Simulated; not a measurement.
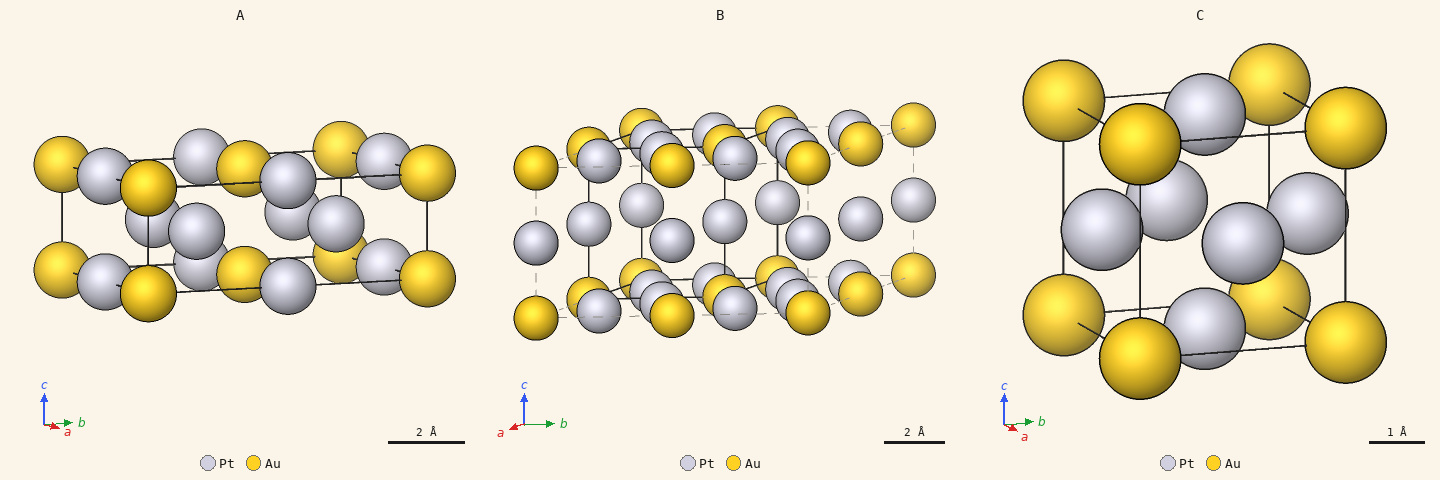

Three structures of Pt3Au, each relaxed to rest (conventional cells in solid outline, small ones repeated, each panel with its own scale). Method: DFT PBE, scalar-relativistic, plane waves, PAW, without spin polarisation.

Give the type and space group of each panel.

Answer. A: 8 atoms a cell on a base-centred orthorhombic lattice, Cmmm; B: 4 atoms a cell on a primitive hexagonal lattice, P6/mmm; C: Cu₃Au (L1₂) type, Pm-3m.

Which of these is lowest in energy, and how far above it do the others lie?

Answer. A, then C (+8 meV/atom) and B (+1062 meV/atom), energies at zero smearing.

Collect the results in a table.

Answer.
| panel | structure | E − E(lowest) (meV/atom) | volume (Å³/atom) | gap (eV) |
| --- | --- | --- | --- | --- |
| A | Cmmm | 0 | 16.1 | metal |
| C | Pm-3m | 8 | 16.2 | metal |
| B | P6/mmm | 1062 | 23.5 | metal |

Some of these may be structure types tried for this composition rather than known phases, and the most stable form need not be among them. Gaps are taken on the k-mesh or band path of each run.

Cost: 3 timed runs behind this (PBE cell relaxation; inputs of 4 to 8 atoms) needed 56 s to 4.7 min of wall time each, on one thread of Arm Neoverse V1 or Intel Xeon Platinum 8488C (Sapphire Rapids). The hosts were shared, so the times are rough. The program was a development build.
